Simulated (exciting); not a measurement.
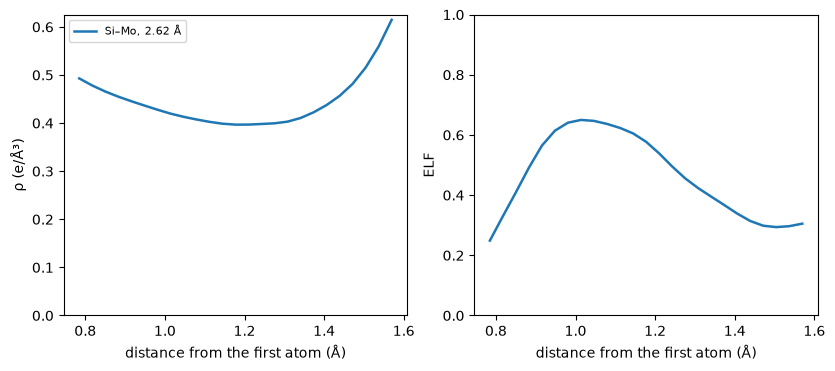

Si2Mo. Total electron density and electron localisation function along straight lines between neighbouring atoms. The curves leave out the atomic cores.

Space group I4/mmm; not relaxed (largest force 0.4 eV/Å).

Computed with Kohn-Sham DFT of a periodic cell, PBEsol, all-electron LAPW+lo, shipped species files in exciting.

The calculation treats all electrons.

Q: What can be read from the curves?

A: Si–Mo (2.62 Å): ρ is about 0.4 e/Å³ halfway; the ELF peaks at about 0.65 in the valence shell of Si, 1.0 Å from its nucleus, and is about 0.40 at the midpoint.

Time and hardware: the PBEsol single point behind this (3 atoms in its input) took 2.1 min of wall time on one thread of Intel Xeon Platinum 8175M (Skylake/Cascade Lake). The host was shared, so the time is rough.
